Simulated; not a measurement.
# How the atoms sit in SnO

SnO, orthorhombic, space group Pmn2₁ (No. 31); a = 3.318 Å, b = 5.716 Å and c = 3.875 Å. Cell and atoms were relaxed with PBEsol.

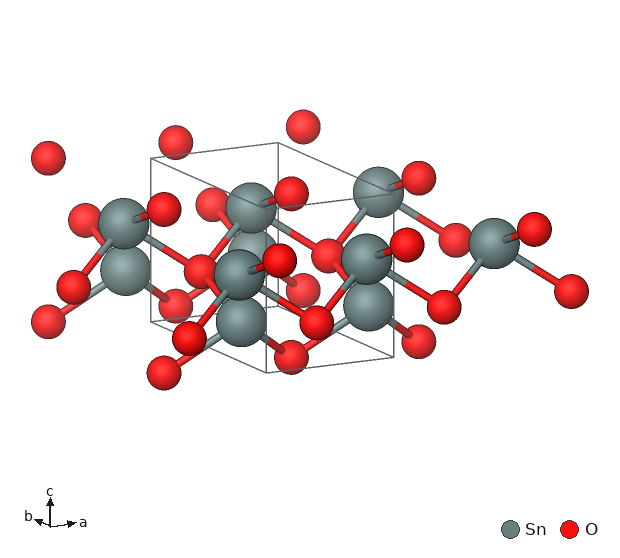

Thin lines mark the conventional cell. Atoms beyond the cell are drawn where they complete the neighbours of those inside.

**How many O atoms surround each Sn, and how far away?** Three O, 2.13–2.15 Å away.

**And seen from O: to which atoms is it bound?** To three Sn.

**Which formula do these two numbers give?** Each Sn has 3 bonds to O and each O has 3 to Sn, so there is 3/3 = 1 O for each Sn: SnO.

The run says nothing on whether this crystal structure is the stable one.

Run time: 49 s on 4 threads of Arm Neoverse V2, shared host (cell relaxation, PBEsol, SnO, 4 atoms, k-mesh 8×6×8, cutoff 420 eV).
